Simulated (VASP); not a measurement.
# Structure of LaSe

LaSe (space group Fm3̄m, No. 225), a = 6.009 Å. The picture shows the structure after relaxing cell and atoms with PBEsol in VASP.

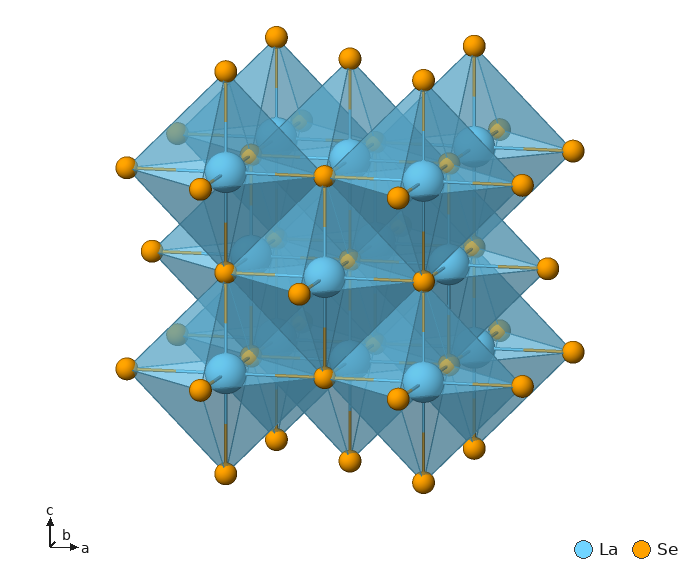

The La atoms sit inside the shaded polyhedra. The frame is the conventional cell. Atoms beyond the cell are drawn where they complete the neighbours of those inside.

Around each La lie six Se, at the corners of a regular octahedron, 3.00 Å away. The LaSe₆ octahedra share edges and corners with one another. Each Se is bound to six La. Taken together, the bonds run through the whole crystal in three dimensions.

With 4 formula units in a cell of 217.0 Å³ the density is 6.67 g/cm³.

Cost of the run (VASP, cell relaxation, PBEsol, LaSe, 2 atoms, k-mesh 12×12×12, cutoff 220 eV): 24 s of wall time on 2 MPI ranks of Intel Xeon Platinum 8488C (Sapphire Rapids), shared host.
